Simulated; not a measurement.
# Hf2SiOF2: one candidate of a structure search, part 2 of 4

Aim: relax a trial structure of Hf2SiOF2 and see where it ends.

DFT PBE, scalar-relativistic, plane waves, PAW. Earlier steps stand in the parts before.

### 3 Coarse relaxation

Contents of input.yaml:

```yaml
crystal:
  lattice:
    - [3.89798901, 0.0, 0.0]
    - [0.0, 3.89798901, 0.0]
    - [0.0, 0.0, 4.95672575]
  atoms:
    - { symbol: Hf, position: [0.5, 0.5, 0.72117257] }
    - { symbol: Hf, position: [0.5, 0.5, 0.27882743] }
    - { symbol: Si, position: [0.0, 0.0, 0.5] }
    - { symbol: O, position: [0.0, 0.0, 0.0] }
    - { symbol: F, position: [0.5, 0.0, 0.0] }
    - { symbol: F, position: [0.0, 0.5, 0.0] }
basis:
  ecutwfc: 420
kpoints:
  mp_grid: { grid: [4, 4, 4] }
hamiltonian:
  xc: pbe
scf:
  occupations: { method: gaussian, width: 0.1 }
  lower_state_search: "off"
output:
  forces: true
  stress: true
  eigenvalues: true
relax:
  adjacent_minimum: "off"
  f_tol: 0.04
  max_steps: 70
  cell: { stress_tol: 0.4 }
```

Command:

```bash
$ dft run input.yaml --threads 1 --pin off --max-ram 2560MiB --backend cpu --events-out ev --progress --plain --runs-dir out
```

Output:

```text
Warning: RAYON_NUM_THREADS=1 ignored (pool sized by the plan → 1); use --threads N
Engine: dft, x86_64-unknown-linux-gnu
Pseudopotentials: kind: paw
Pseudopotential: Hf, paw, valence charge 26, recommended cutoff 420 eV (normal), Hf.paw
Pseudopotential: Si, paw, valence charge 4, recommended cutoff 420 eV (normal), Si.paw
Pseudopotential: O, paw, valence charge 6, recommended cutoff 420 eV (normal), O.paw
Pseudopotential: F, paw, valence charge 7, recommended cutoff 420 eV (normal), F.paw
Functional definition: PBE
  parameter kappa = 0.804
  parameter beta = 0.06672455060314922
  exchange = pbe_x(kappa = kappa, mu = beta*pi^2/3)
  correlation = pbe_c(beta = beta)
Crystal: 6 atoms, lattice volume = 75.314 Å³
Basis set: ecut = 420 eV, 1489 PW (Γ), exchange–correlation on 54×54×72 points (8 copies of the dense FFT grid, shifted against one another)
Bands: 46, of which v1, the nominal top of the filled ones, is band 38 counted from 1 (37 counted from 0)
Symmetry: 16 space group operations
Space group: P4/mmm (ITA 123), of the structure as read, at distance tolerance 4.2e-5 Å
k-points: 18 of 64
Non-local potential: Hf, projectors of the file, l = 0: 3, l = 1: 2, l = 2: 2, l = 3: 3
Non-local potential: Si, projectors of the file, l = 0: 2, l = 1: 2, l = 2: 2
Non-local potential: O, projectors of the file, l = 0: 2, l = 1: 2, l = 2: 1
Non-local potential: F, projectors of the file, l = 0: 2, l = 1: 2, l = 2: 1
PAW form: soft (Blöchl's): semilocal exchange-correlation on the pseudo side does not see the compensation charge
PAW one-centre angular grid: Hf, 590 points (default); XC on 64 Gauss nodes
PAW one-centre angular grid: Si, 110 points (default); XC on 64 Gauss nodes
PAW one-centre angular grid: O, 110 points (default); XC on 64 Gauss nodes
PAW one-centre angular grid: F, 110 points (default); XC on 64 Gauss nodes
Initial density: superposition of atomic densities (neutral atoms: chi_scale 0, normalization atom), corrected by the library's trained network
Initial wavefunctions: pseudopotential atomic-orbital guess
Functional: x = pbe(κ = 0.804, μ = 0.2195149727645171), c = pbe(β = 0.06672455060314922)
SCF iter   1: F=—  HF=-34254.851630 eV  |F-HF|=—  |Δ(HF+E_count)|=         —  Δρ=1.73e-2  dr2=5.35e-1  ethr=1.77e-3  ⟨swp⟩=5.2  Hψ=2751  notcnv=0
preconditioner: auto → Kerker (q_TF=auto, 2.732 Å⁻¹)  [metal: Δε(μ)=0.062 eV  Ē_g=16.381 eV  σ=0.100 eV  W_gap=0.32  n_scr=28 (ndim 8)  ℏωp=36.3 eV  f_vac=0.000  D(μ)=5.08/eV (n_scr^D=56)]
SCF iter   2: F=—  HF=-34254.780177 eV  |F-HF|=—  |Δ(HF+E_count)|=   7.15e-2  Δρ=9.61e-3  dr2=2.31e-1  ethr=7.04e-4  ⟨swp⟩=2.0  Hψ=1068  notcnv=0  defer=38
SCF iter   3: F=—  HF=-34254.733074 eV  |F-HF|=—  |Δ(HF+E_count)|=   4.71e-2  Δρ=3.59e-3  dr2=2.15e-2  ethr=3.04e-4  ⟨swp⟩=2.4  Hψ=1207  notcnv=0  defer=38
SCF iter   4: F=—  HF=-34254.727163 eV  |F-HF|=—  |Δ(HF+E_count)|=   5.91e-3  Δρ=1.95e-3  dr2=4.38e-3  ethr=2.83e-5  ⟨swp⟩=2.2  Hψ=1538  notcnv=0  defer=37
SCF iter   5: F=—  HF=-34254.724588 eV  |F-HF|=—  |Δ(HF+E_count)|=   2.57e-3  Δρ=8.22e-4  dr2=6.42e-4  ethr=5.77e-6  ⟨swp⟩=2.0  Hψ=1359  notcnv=0  defer=37
SCF iter   6: F=—  HF=-34254.724510 eV  |F-HF|=—  |Δ(HF+E_count)|=   7.82e-5  Δρ=3.01e-4  dr2=7.43e-5  ethr=8.45e-7  ⟨swp⟩=2.0  Hψ=973  notcnv=0  defer=37
SCF iter   7: F=—  HF=-34254.723514 eV  |F-HF|=—  |Δ(HF+E_count)|=   9.97e-4  Δρ=7.42e-5  dr2=3.66e-6  ethr=9.78e-8  ⟨swp⟩=2.0  Hψ=1390  notcnv=0  defer=37
SCF iter   8: F=—  HF=-34254.723514 eV  |F-HF|=—  |Δ(HF+E_count)|=   2.25e-7  Δρ=2.03e-5  dr2=2.62e-7  ethr=4.82e-9  ⟨swp⟩=2.1  Hψ=1468  notcnv=0  defer=37
SCF iter   9: F=-34254.723514 eV  HF=-34254.723514 eV  |F-HF|=4.77e-9  |Δ(HF+E_count)|=   9.79e-9  Δρ=4.92e-6  dr2=2.00e-8  ethr=1.32e-10  ⟨swp⟩=9.4  Hψ=3469  notcnv=0
SCF 1 converged in 9 iterations: F = -34254.723514 eV  dr2 = 2.00e-8
relax step   1: F+E_penalty+E_count = -34254.72351376 eV  Δ(F+E_penalty+E_count) = +0.000e0 eV  max|allowed force component| = 9.960e0 eV/Å  Δτ_max = 0.0000 Å  P = +27.741 GPa  Ω = 75.314 Å³  (9 SCF iters, dr2 threshold 1.00e-7 eV, accepted)
Crystal: 6 atoms, lattice volume = 86.010 Å³
Basis set: ecut = 420 eV, 1657 PW (Γ), exchange–correlation on 54×54×72 points (8 copies of the dense FFT grid, shifted against one another)
Initial density: handed on by an earlier stage of this run
Initial wavefunctions: those handed on with the density
SCF iter   1: F=—  HF=-34260.502872 eV  |F-HF|=—  |Δ(HF+E_count)|=         —  Δρ=1.01e-1  dr2=1.97e1  ethr=3.10e-3  ⟨swp⟩=9.3  Hψ=3853  notcnv=0
preconditioner: auto → Kerker (q_TF=auto, 2.673 Å⁻¹)  [metal: Δε(μ)=0.165 eV  Ē_g=16.389 eV  σ=0.100 eV  W_gap=0.50  n_scr=28 (ndim 8)  ℏωp=34.0 eV  f_vac=0.000  D(μ)=1.01/eV (n_scr^D=2)]
SCF iter   2: F=—  HF=-34257.740046 eV  |F-HF|=—  |Δ(HF+E_count)|=    2.76e0  Δρ=7.36e-2  dr2=5.28e0  ethr=3.10e-3  ⟨swp⟩=3.5  Hψ=1697  notcnv=0  defer=46
SCF iter   3: F=—  HF=-34257.047562 eV  |F-HF|=—  |Δ(HF+E_count)|=   6.92e-1  Δρ=3.10e-2  dr2=3.10e0  ethr=3.10e-3  ⟨swp⟩=2.3  Hψ=1519  notcnv=0  defer=39
SCF iter   4: F=—  HF=-34256.582790 eV  |F-HF|=—  |Δ(HF+E_count)|=   4.65e-1  Δρ=5.14e-2  dr2=2.58e0  ethr=3.10e-3  ⟨swp⟩=3.3  Hψ=1154  notcnv=0  defer=39
SCF iter   5: F=—  HF=-34256.392623 eV  |F-HF|=—  |Δ(HF+E_count)|=   1.90e-1  Δρ=3.20e-2  dr2=1.06e0  ethr=3.10e-3  ⟨swp⟩=2.6  Hψ=1090  notcnv=0  defer=31
SCF iter   6: F=—  HF=-34256.301980 eV  |F-HF|=—  |Δ(HF+E_count)|=   9.06e-2  Δρ=3.78e-3  dr2=2.95e-2  ethr=1.40e-3  ⟨swp⟩=2.0  Hψ=962  notcnv=0  defer=31
SCF iter   7: F=—  HF=-34256.290056 eV  |F-HF|=—  |Δ(HF+E_count)|=   1.19e-2  Δρ=4.85e-3  dr2=2.78e-2  ethr=3.88e-5  ⟨swp⟩=2.0  Hψ=1443  notcnv=0  defer=29
SCF iter   8: F=—  HF=-34256.288757 eV  |F-HF|=—  |Δ(HF+E_count)|=   1.30e-3  Δρ=4.42e-3  dr2=2.44e-2  ethr=3.66e-5  ⟨swp⟩=1.9  Hψ=989  notcnv=0  defer=29
SCF iter   9: F=—  HF=-34256.287507 eV  |F-HF|=—  |Δ(HF+E_count)|=   1.25e-3  Δρ=2.20e-3  dr2=6.00e-3  ethr=3.21e-5  ⟨swp⟩=1.0  Hψ=797  notcnv=0  defer=29
SCF iter  10: F=—  HF=-34256.287096 eV  |F-HF|=—  |Δ(HF+E_count)|=   4.10e-4  Δρ=4.64e-4  dr2=2.57e-4  ethr=7.90e-6  ⟨swp⟩=1.0  Hψ=797  notcnv=0  defer=29
SCF iter  11: F=—  HF=-34256.286251 eV  |F-HF|=—  |Δ(HF+E_count)|=   8.45e-4  Δρ=7.90e-5  dr2=3.99e-6  ethr=3.38e-7  ⟨swp⟩=2.1  Hψ=1305  notcnv=0  defer=29
SCF iter  12: F=-34256.286251 eV  HF=-34256.286251 eV  |F-HF|=1.78e-7  |Δ(HF+E_count)|=   2.42e-7  Δρ=2.17e-5  dr2=2.72e-7  ethr=7.89e-10  ⟨swp⟩=10.6  Hψ=4639  notcnv=0
SCF 2 converged in 12 iterations: F = -34256.286251 eV  dr2 = 2.72e-7
relax step   2: F+E_penalty+E_count = -34256.28625097 eV  Δ(F+E_penalty+E_count) = -1.563e0 eV  max|allowed force component| = 3.887e0 eV/Å  Δτ_max = 0.1941 Å  P = +3.648 GPa  Ω = 86.010 Å³  energy of the carried Pulay correction = -3.459e-2 eV  (12 SCF iters, dr2 threshold 6.00e-7 eV, accepted)
Crystal: 6 atoms, lattice volume = 86.018 Å³
Basis set: ecut = 420 eV, 1665 PW (Γ), exchange–correlation on 54×54×72 points (8 copies of the dense FFT grid, shifted against one another)
iter 1 solved again at ethr=9.35e-4 eV; its pass at ethr=3.10e-3 eV (dr2=7.11e-1 eV) is discarded
SCF iter   1: F=—  HF=-34256.695540 eV  |F-HF|=—  |Δ(HF+E_count)|=         —  Δρ=1.96e-2  dr2=7.17e-1  ethr=9.35e-4  ⟨swp⟩=1.0  Hψ=3425  notcnv=0
preconditioner: auto → Kerker (q_TF=auto, 2.673 Å⁻¹)  [metal: Δε(μ)=0.018 eV  Ē_g=16.031 eV  σ=0.100 eV  W_gap=0.10  n_scr=28 (ndim 8)  ℏωp=34.0 eV  f_vac=0.000  D(μ)=4.77/eV (n_scr^D=40)]
SCF iter   2: F=—  HF=-34256.620087 eV  |F-HF|=—  |Δ(HF+E_count)|=   7.55e-2  Δρ=9.06e-3  dr2=2.17e-1  ethr=9.35e-4  ⟨swp⟩=2.0  Hψ=982  notcnv=0
SCF iter   3: F=—  HF=-34256.585707 eV  |F-HF|=—  |Δ(HF+E_count)|=   3.44e-2  Δρ=5.67e-3  dr2=2.92e-2  ethr=2.86e-4  ⟨swp⟩=2.8  Hψ=1423  notcnv=0  defer=2
SCF iter   4: F=—  HF=-34256.584535 eV  |F-HF|=—  |Δ(HF+E_count)|=   1.17e-3  Δρ=2.87e-3  dr2=1.27e-2  ethr=3.84e-5  ⟨swp⟩=2.0  Hψ=1477  notcnv=0  defer=2
SCF iter   5: F=—  HF=-34256.582769 eV  |F-HF|=—  |Δ(HF+E_count)|=   1.77e-3  Δρ=2.26e-3  dr2=8.27e-3  ethr=1.67e-5  ⟨swp⟩=2.0  Hψ=1061  notcnv=0  defer=2
SCF iter   6: F=—  HF=-34256.582188 eV  |F-HF|=—  |Δ(HF+E_count)|=   5.81e-4  Δρ=7.88e-4  dr2=1.19e-3  ethr=1.09e-5  ⟨swp⟩=1.2  Hψ=803  notcnv=0  defer=2
SCF iter   7: F=—  HF=-34256.582079 eV  |F-HF|=—  |Δ(HF+E_count)|=   1.09e-4  Δρ=1.83e-4  dr2=5.98e-5  ethr=1.57e-6  ⟨swp⟩=2.6  Hψ=1246  notcnv=0  defer=2
SCF iter   8: F=—  HF=-34256.581314 eV  |F-HF|=—  |Δ(HF+E_count)|=   7.65e-4  Δρ=7.90e-5  dr2=1.04e-5  ethr=7.87e-8  ⟨swp⟩=2.0  Hψ=1320  notcnv=0  defer=2
SCF iter   9: F=—  HF=-34256.581314 eV  |F-HF|=—  |Δ(HF+E_count)|=   4.25e-7  Δρ=2.23e-5  dr2=6.94e-7  ethr=1.36e-8  ⟨swp⟩=1.1  Hψ=800  notcnv=0  defer=2
SCF iter  10: F=-34256.581313 eV  HF=-34256.581313 eV  |F-HF|=2.53e-8  |Δ(HF+E_count)|=   4.78e-8  Δρ=4.71e-6  dr2=2.71e-8  ethr=7.89e-10  ⟨swp⟩=8.6  Hψ=3517  notcnv=0
SCF 3 converged in 10 iterations: F = -34256.581313 eV  dr2 = 2.71e-8
relax step   3: F+E_penalty+E_count = -34256.58131344 eV  Δ(F+E_penalty+E_count) = -2.951e-1 eV  max|allowed force component| = 1.238e0 eV/Å  Δτ_max = 0.0501 Å  P = +2.354 GPa  Ω = 86.018 Å³  energy of the carried Pulay correction = -3.461e-2 eV  (10 SCF iters, dr2 threshold 6.00e-7 eV, accepted)
[... from here on, the SCF cycles and remarks between the steps are left out ...]
relax step   4: F+E_penalty+E_count = -34256.65198620 eV  Δ(F+E_penalty+E_count) = -7.067e-2 eV  max|allowed force component| = 2.693e-2 eV/Å  Δτ_max = 0.0249 Å  P = +1.173 GPa  Ω = 86.598 Å³  energy of the carried Pulay correction = -3.636e-2 eV  (8 SCF iters, dr2 threshold 6.00e-7 eV, accepted)
relax step   5: F+E_penalty+E_count = -34256.69456974 eV  Δ(F+E_penalty+E_count) = -4.258e-2 eV  max|allowed force component| = 3.479e-1 eV/Å  Δτ_max = 0.0091 Å  P = -0.078 GPa  Ω = 87.201 Å³  energy of the carried Pulay correction = -3.816e-2 eV  (8 SCF iters, dr2 threshold 6.00e-7 eV, accepted)
relax step   6: F+E_penalty+E_count = -34256.75054531 eV  Δ(F+E_penalty+E_count) = -5.598e-2 eV  max|allowed force component| = 5.910e-1 eV/Å  Δτ_max = 0.0083 Å  P = -0.289 GPa  Ω = 86.798 Å³  energy of the carried Pulay correction = -3.696e-2 eV  (8 SCF iters, dr2 threshold 6.00e-7 eV, accepted)
relax step   7: F+E_penalty+E_count = -34256.76199780 eV  Δ(F+E_penalty+E_count) = -1.145e-2 eV  max|allowed force component| = 3.972e-1 eV/Å  Δτ_max = 0.0223 Å  P = +0.342 GPa  Ω = 86.540 Å³  energy of the carried Pulay correction = -3.619e-2 eV  (7 SCF iters, dr2 threshold 6.00e-7 eV, accepted)
relax step   8: F+E_penalty+E_count = -34256.76616494 eV  Δ(F+E_penalty+E_count) = -4.167e-3 eV  max|allowed force component| = 2.219e-2 eV/Å  Δτ_max = 0.0092 Å  P = +0.072 GPa  Ω = 86.653 Å³  energy of the carried Pulay correction = -3.652e-2 eV  (7 SCF iters, dr2 threshold 6.00e-7 eV, accepted)
relax step   9: F+E_penalty+E_count = -34256.88699061 eV  Δ(F+E_penalty+E_count) = -1.208e-1 eV  max|allowed force component| = 2.752e-2 eV/Å  Δτ_max = 0.0000 Å  P = +1.987 GPa  Ω = 86.653 Å³  stress off target by 3.58e0 GPa  SCF on the basis re-selected at this cell (its energy is not comparable with the rows above)  (8 SCF iters)
relax step  10: F+E_penalty+E_count = -34256.89649684 eV  Δ(F+E_penalty+E_count) = -9.506e-3 eV  max|allowed force component| = 9.794e-2 eV/Å  Δτ_max = 0.0026 Å  P = +0.193 GPa  Ω = 87.898 Å³  energy of the carried Pulay correction = -3.534e-3 eV  (8 SCF iters, dr2 threshold 6.00e-7 eV, accepted)
relax step  11: F+E_penalty+E_count = -34256.89632617 eV  Δ(F+E_penalty+E_count) = +1.707e-4 eV  max|allowed force component| = 5.445e-3 eV/Å  Δτ_max = 0.0024 Å  P = -0.060 GPa  Ω = 88.102 Å³  energy of the carried Pulay correction = -4.156e-3 eV  (6 SCF iters, dr2 threshold 5.99e-7 eV, accepted)
iter 1 solved again at ethr=2.03e-7 eV; its pass at ethr=3.10e-3 eV (dr2=1.55e-4 eV) is discarded
SCF iter   1: F=—  HF=-34256.901523 eV  |F-HF|=—  |Δ(HF+E_count)|=         —  Δρ=1.69e-4  dr2=5.29e-6  ethr=2.03e-7  ⟨swp⟩=3.0  Hψ=4704  notcnv=0
preconditioner: auto → Kerker (q_TF=auto, 2.662 Å⁻¹)  [metal: Δε(μ)=0.039 eV  Ē_g=16.030 eV  σ=0.100 eV  W_gap=0.22  n_scr=28 (ndim 8)  ℏωp=33.6 eV  f_vac=0.000  D(μ)=1.77/eV (n_scr^D=6)]
SCF iter   2: F=—  HF=-34256.900569 eV  |F-HF|=—  |Δ(HF+E_count)|=   9.54e-4  Δρ=7.47e-5  dr2=7.19e-7  ethr=6.96e-9  ⟨swp⟩=2.0  Hψ=1384  notcnv=0
SCF iter   3: F=—  HF=-34256.900573 eV  |F-HF|=—  |Δ(HF+E_count)|=   4.16e-6  Δρ=3.02e-5  dr2=1.67e-7  ethr=9.46e-10  ⟨swp⟩=2.2  Hψ=1195  notcnv=0
SCF iter   4: F=—  HF=-34256.900574 eV  |F-HF|=—  |Δ(HF+E_count)|=   7.11e-7  Δρ=4.84e-6  dr2=1.58e-8  ethr=2.20e-10  ⟨swp⟩=2.0  Hψ=1312  notcnv=0
iter 5 did not close the SCF: its close was put off for the readings that it lacked (scf_convergence_deferred on its scf_iter line)
SCF iter   5: F=-34256.900574 eV  HF=-34256.900574 eV  |F-HF|=3.71e-10  |Δ(HF+E_count)|=   2.25e-8  Δρ=1.77e-6  dr2=2.96e-9  ethr=2.08e-11  ⟨swp⟩=2.0  Hψ=1504  notcnv=0
SCF iter   6: F=-34256.900574 eV  HF=-34256.900574 eV  |F-HF|=2.40e-10  |Δ(HF+E_count)|=  8.00e-10  Δρ=4.75e-7  dr2=3.85e-10  ethr=3.90e-12  ⟨swp⟩=3.1  Hψ=2963  notcnv=0
SCF 12 converged in 6 iterations: F = -34256.900574 eV  dr2 = 3.85e-10
relax step  12: F+E_penalty+E_count = -34256.90057392 eV  Δ(F+E_penalty+E_count) = -4.248e-3 eV  max|allowed force component| = 4.474e-3 eV/Å  Δτ_max = 0.0000 Å  P = -0.038 GPa  Ω = 88.102 Å³  stress off target by 1.23e-1 GPa  SCF on the basis re-selected at this cell (its energy is not comparable with the rows above)  (6 SCF iters)
basis re-selected at this cell: Δ(F+E_penalty+E_count) = -4.248e-3 eV, ΔP = +0.022 GPa vs the last step (what re-selecting the basis moved, of the pressure what is left beyond the Pulay correction that the steps carried, after the strain that the cell walked since its last selection, with what the two solves' SCF thresholds leave and, on support functions, any second-order correction that the steps lacked; it is no measure of the basis error at this ecutwfc). This SCF's stress stands 1.23e-1 GPa from its target on what of the cell is left free (relax.cell.stress_tol is 4.00e-1 GPa) and its largest allowed force component is 4.47e-3 eV/Å (relax.f_tol is 4.00e-2 eV/Å): within both
SCF converged after 6 iterations
Free energy (F): -34256.900574 eV
Harris-Foulkes:  -34256.900574 eV  (|F-HF|=2.40e-10)
Internal energy: -34256.891736 eV  (E = F + TS)
E sigma→0 (E₀):  -34256.896155 eV
Entropy (-TS):   -0.008838 eV (-1.473 meV/atom)
Fermi energy:    14.167849 eV
--- Per-component energies (eV) ---
  E_band       = -216.600304
  E_kinetic    = 1462.736640
  E_local      = -14000.367795  (includes V_loc(G=0)·N_el)
  E_nonlocal   = -2269.648899
  E_hartree    = 6386.353828
  E_xc         = -882.848172
  E_vxc        = -870.478822  (∫ρ·V_xc dr)
  E_paw        = -14920.069554  (= ΣΔE_a)
  E_vpaw       = 2688.445027  (= ΣTr[D̂ρ^β])
  E_aug_tail   = 0.006393  (compensation charges beyond the density's cutoff)
  E_ewald      = -10033.054178
  E_smearing   = -0.008838  (= −TS)
  E_closure    = -0.000000  (closes the sum)
  Σ components = -34256.900574   (vs F -34256.900574, Δ=0.00e0)
--- Forces (eV/Å), atoms counted from 1 ---
  atom   1  Hf     0.00000000     0.00000000     0.00447389
  atom   2  Hf     0.00000000     0.00000000    -0.00447389
  atom   3  Si     0.00000000     0.00000000     0.00000000
  atom   4  O      0.00000000     0.00000000     0.00000000
  atom   5  F      0.00000000     0.00000000     0.00000000
  atom   6  F      0.00000000     0.00000000     0.00000000
  max |Σ_I F_I| component: 2.96e-29 eV/Å
--- Stress (GPa, compression-positive) ---
       -0.119074       0.000000       0.000000
        0.000000      -0.119074       0.000000
        0.000000       0.000000       0.123457
  P = ⅓ Tr σ = -0.0382 GPa (-0.382 kbar)
--- Band table (eV; the first three rows and the last of 18) ---
  k-point 0: bands = ["-49.6094", "-49.5205", "-18.6874", "-18.2942", "-18.2942", "-18.1487", "-18.1487", "-17.4419", "-11.7557", "-11.1516", "-2.4684", "0.4066", "0.4066", "0.4128", "0.4128", "0.4509", "0.4530", "0.4535", "0.4651", "0.4651", "0.4748", "0.4769", "0.5503", "0.5503", "0.5853", "5.1646", "5.1646", "5.6282", "5.6344", "6.7541", "7.1614", "7.1614", "11.1738", "11.2330", "12.9508", "12.9508", "13.1633", "14.3348", "14.7635", "14.8866", "14.8866", "16.0690", "16.1465", "16.6440", "17.5434", "17.5434"]
  k-point 1: bands = ["-49.5972", "-49.5329", "-18.5206", "-18.2734", "-18.2734", "-18.1700", "-18.1700", "-17.6388", "-11.7430", "-11.1515", "-2.4652", "0.4074", "0.4074", "0.4120", "0.4120", "0.4429", "0.4563", "0.4620", "0.4735", "0.4763", "0.4763", "0.4870", "0.5365", "0.5365", "0.5650", "4.7455", "5.1820", "5.1820", "6.7212", "6.8330", "7.1806", "7.1806", "11.2072", "11.9507", "12.9294", "12.9294", "13.4399", "13.5418", "14.8619", "14.8619", "14.9106", "15.6459", "15.8547", "17.0853", "17.3679", "17.3679"]
  k-point 2: bands = ["-49.5748", "-49.5555", "-18.2292", "-18.2292", "-18.2148", "-18.2148", "-18.1469", "-18.0421", "-11.7305", "-11.1513", "-2.4621", "0.4089", "0.4089", "0.4106", "0.4106", "0.4393", "0.4627", "0.4661", "0.4671", "0.5050", "0.5050", "0.5053", "0.5053", "0.5121", "0.5321", "4.4299", "5.1996", "5.1996", "6.6898", "7.2010", "7.2010", "7.5358", "11.3886", "12.0833", "12.9068", "12.9068", "14.3122", "14.4671", "14.5014", "14.7642", "14.8375", "14.8375", "15.1861", "15.5144", "17.2165", "17.2165"]
  k-point 17: bands = ["-49.5733", "-49.5539", "-18.2965", "-18.2965", "-18.2694", "-18.2694", "-18.1366", "-17.9776", "-11.3110", "-11.3110", "-3.6524", "0.4075", "0.4075", "0.4128", "0.4128", "0.4391", "0.4515", "0.4582", "0.4677", "0.5033", "0.5033", "0.5157", "0.5157", "0.5201", "0.5321", "5.2036", "6.8420", "6.8634", "6.8634", "7.2482", "8.4365", "8.5402", "10.5493", "10.5493", "11.9809", "11.9809", "12.0259", "12.9028", "13.2859", "15.5220", "15.8825", "15.8825", "15.9551", "16.2296", "16.8296", "17.4282"]
--- Relaxed structure (10 steps of the walk, 10 accepted, 2 SCFs on fresh bases) ---
  F+E_penalty+E_count = -34256.90057392 eV   max|allowed force component| = 4.474e-3 eV/Å   (the final SCF, on the basis selected at the relaxed cell)
  cell:  # Å, volume = 88.1022 Å³
    - [3.958601716682418, 3.3331664180916573e-34, 0.0]
    - [3.3331664180916573e-34, 3.958601716682418, 0.0]
    - [0.0, 0.0, 5.622158106477389]
  atoms:
    - { symbol: Hf, position: [0.5, 0.5, 0.7443859593556426] }
    - { symbol: Hf, position: [0.5, 0.5, 0.25561404064435767] }
    - { symbol: Si, position: [-3.6750636764932656e-36, 2.1551795739610397e-36, 0.5] }
    - { symbol: O, position: [1.0534646424958803e-36, 1.2866743725140538e-36, -9.18680870015679e-19] }
    - { symbol: F, position: [0.5, 1.0936732166369458e-36, -9.18680870015679e-19] }
    - { symbol: F, position: [8.737323160853245e-35, 0.5, -9.18680870015679e-19] }
```

Wall time 2.3 min (1 thread of Intel Xeon at 2.50GHz (Skylake/Cascade Lake), shared host); peak memory 0.43 GiB.

The steps of the relaxation:

| step | E - E(step 1) (eV/cell) | largest force component (eV/Å) | pressure (GPa) | volume (Å³) |
| --- | --- | --- | --- | --- |
| 1 | 0.0000 | 9.9600 | 27.74 | 75.31 |
| 2 | -1.5627 | 3.8869 | 3.65 | 86.01 |
| 3 | -1.8578 | 1.2379 | 2.35 | 86.02 |
| 4 | -1.9285 | 0.0269 | 1.17 | 86.60 |
| 5 | -1.9711 | 0.3479 | -0.08 | 87.20 |
| 6 | -2.0270 | 0.5910 | -0.29 | 86.80 |
| 7 | -2.0385 | 0.3972 | 0.34 | 86.54 |
| 8 | -2.0427 | 0.0222 | 0.07 | 86.65 |
| 9 | -2.1635 | 0.0275 | 1.99 | 86.65 |
| 10 | -2.1730 | 0.0979 | 0.19 | 87.90 |
| 11 | -2.1728 | 0.0054 | -0.06 | 88.10 |
| 12 | -2.1771 | 0.0045 | -0.04 | 88.10 |

Step 1 is the start. Steps 9, 12 each repeat the geometry before them on a plane-wave basis chosen anew, so the energy can jump there without any move.

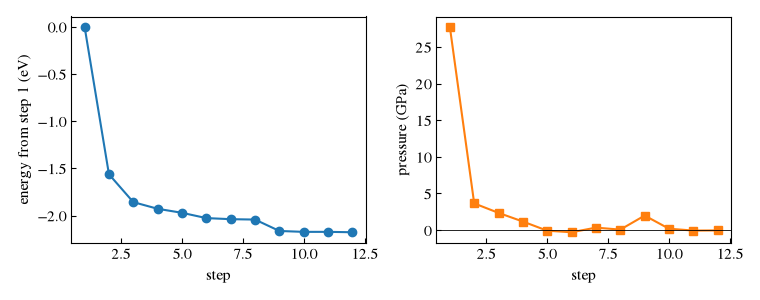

Energy and pressure along the relaxation.

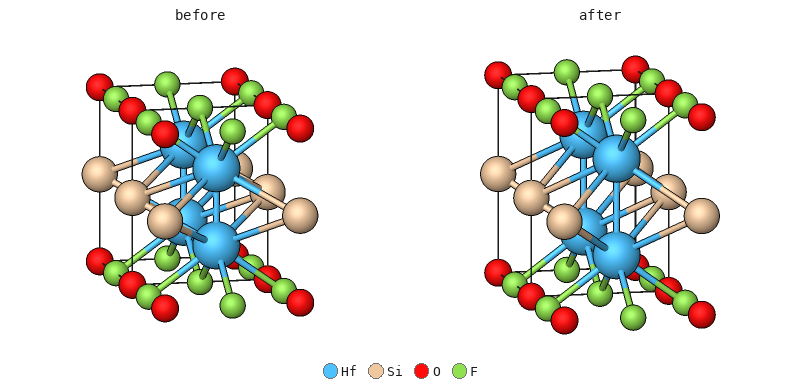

The structure before (left) and after (right) the relaxation, drawn at the same scale.

|  | before | after | change |
| --- | --- | --- | --- |
| a (Å) | 3.898 | 3.959 | +1.6 % |
| b (Å) | 3.898 | 3.959 | +1.6 % |
| c (Å) | 4.957 | 5.622 | +13.4 % |
| volume (Å³/atom) | 12.55 | 14.68 | +17.0 % |
| shortest distance (Å) | 1.949 | 1.979 | +1.6 % |
| space group (0.01 Å) | P4/mmm | P4/mmm | same |

The run keeps the 16 symmetry operations of the start, so it could not have lowered the symmetry.

[end of part 2 of 4]
